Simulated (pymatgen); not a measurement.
# The Debye–Waller factor in a powder pattern: Li₃V₂P₃O₁₂

Li₃V₂P₃O₁₂, orthorhombic, space group P2₁2₁2 (No. 18), a = 8.823 Å, b = 12.229 Å and c = 8.760 Å (computed by DFT). The lines were computed for Co Kα radiation (1.7903 Å) by kinematic theory, once with the atoms at rest and then with B factors that average 0.86 Å², 1.73 Å² and 3.46 Å². Each pattern is scaled to its strongest line; the right panel compares each line with its height for atoms at rest, relative to the line at the lowest angle.

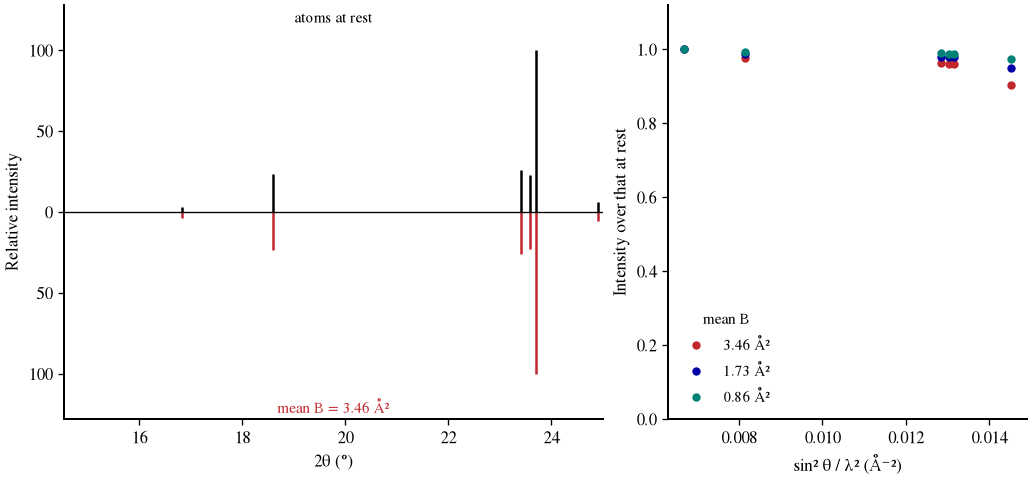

Thermal motion leaves every line where it is and weakens it by exp(−2B sin² θ/λ²), the more the higher the angle. (210) at 24.91°, the line at the highest angle that all runs share, keeps 90 % of its intensity when B averages 3.46 Å², measured against (020) at 16.84°. The formula with that mean B gives 95 %. The difference comes from the atoms' unlike B factors, which weigh differently in each line. The run says nothing on whether this crystal structure is the stable one.

What the underlying runs cost (pymatgen, X-ray powder pattern, Li3V2P3O12): 4 runs, 2.6 to 2.9 s each, on 1 thread of Arm Neoverse N1, shared host.
